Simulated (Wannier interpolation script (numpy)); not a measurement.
# The intrinsic anomalous Hall effect of Fe₄N

Fe₄N in the cubic space group Pm3̄m; a = 3.674 Å. The ferromagnetic state has a spin moment of 9.14 μB a primitive cell. PBE with spin–orbit coupling in the unnamed code, Wannier interpolation from 3 × 3 × 3 to 87 × 87 × 87 k-points, with Fermi occupations at 300 K. Moments lie along a cube edge. Positive values count along the magnetisation (the majority spins point the other way).

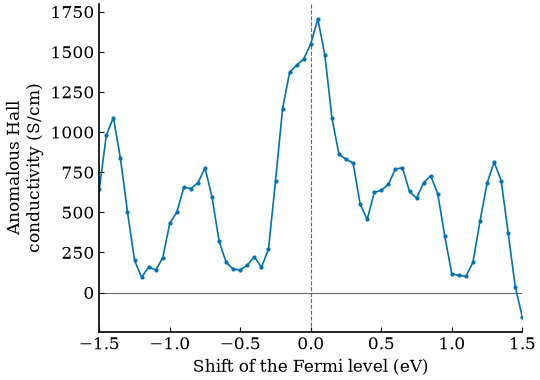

At the Fermi level the anomalous Hall conductivity is 1550 S/cm. Within 0.1 eV to either side it lies between 1420 and 1700 S/cm. The curve crosses zero at about +1.45 eV. Quantum ESPRESSO, with its own potentials, gives 1260 S/cm for the same cell, so the digits say more than the method can. Small kinks in the curve can come from the finite mesh. Moving along the axis means filling or emptying the same bands, so it only hints at what an alloy would do. Impurity scattering (skew scattering, side jump) isn't included.

Unless a measurement is named, the values are calculated.

Cost of the run (Wannier interpolation script, sums over meshes up to 87×87×87, PBE, spin-orbit, Fe4N, 5 atoms, k-mesh 3×3×3, cutoff 860 eV): 4.9 min of wall time on 16 threads of Arm Neoverse V2, shared host. The earlier runs whose files it reads are not counted.
